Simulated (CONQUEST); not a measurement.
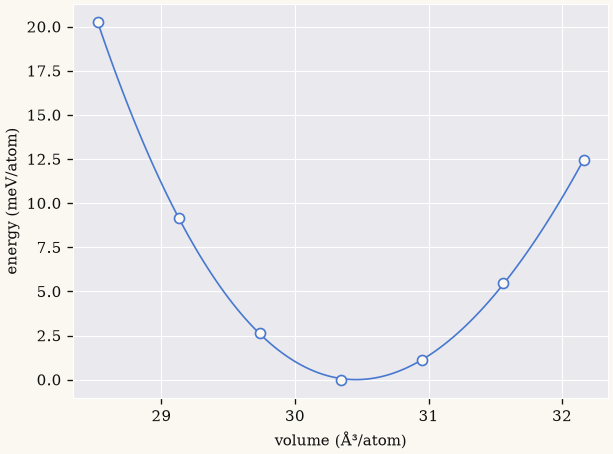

Plotted: energy against volume for SbPb, space group Cmmm (No. 65).

Starting cell:
```
Pb Sb
1.0
     4.15164    0.00000    0.00000
     0.00000    5.36066    0.00000
     0.00000    0.00000    5.45348
Pb Sb
2 2
Direct
  0.00000 0.00000 0.00000
  0.50000 0.50000 0.00000
  0.00000 0.50000 0.50000
  0.50000 0.00000 0.50000
```

Calculation (CONQUEST 1.3): DFT in numerical atomic orbitals with pseudopotentials, no spin polarisation; energies at scaled volumes of the given cell, shape and fractions fixed, counted from the fit's minimum, third-order Birch-Murnaghan fit. Level: PBE.

- k mesh: 7×5×5
- occupations: Fermi–Dirac
- smearing width: 0.05 eV
- potentials: PseudoDojo NC PBE
- program settings: basis DZP, grid points 40,60,60

From this curve and the settings, what does the calculation give for the pressure at the same points?

The pressure falls from 3.63 GPa at volume 28.52 Å³/atom to −2.24 GPa at 32.16 Å³/atom, and changes sign near 30.47 Å³/atom.

```json
{"volume (Å³/atom)": "28.52", "pressure (GPa)": "3.63"}
{"volume (Å³/atom)": "29.13", "pressure (GPa)": "2.31"}
{"volume (Å³/atom)": "29.74", "pressure (GPa)": "1.20"}
{"volume (Å³/atom)": "30.34", "pressure (GPa)": "0.21"}
{"volume (Å³/atom)": "30.95", "pressure (GPa)": "-0.77"}
{"volume (Å³/atom)": "31.56", "pressure (GPa)": "-1.51"}
{"volume (Å³/atom)": "32.16", "pressure (GPa)": "-2.24"}
```

Caveats: spin-orbit coupling left out, heavy elements; shape and atomic fractions are frozen while scaling, which makes layered, chain and framework solids too stiff.

Timing: the PBE equation of state behind this needed 4.7 min on one thread of Intel Xeon 6975P-C (Granite Rapids). The host was shared, so the time is rough.
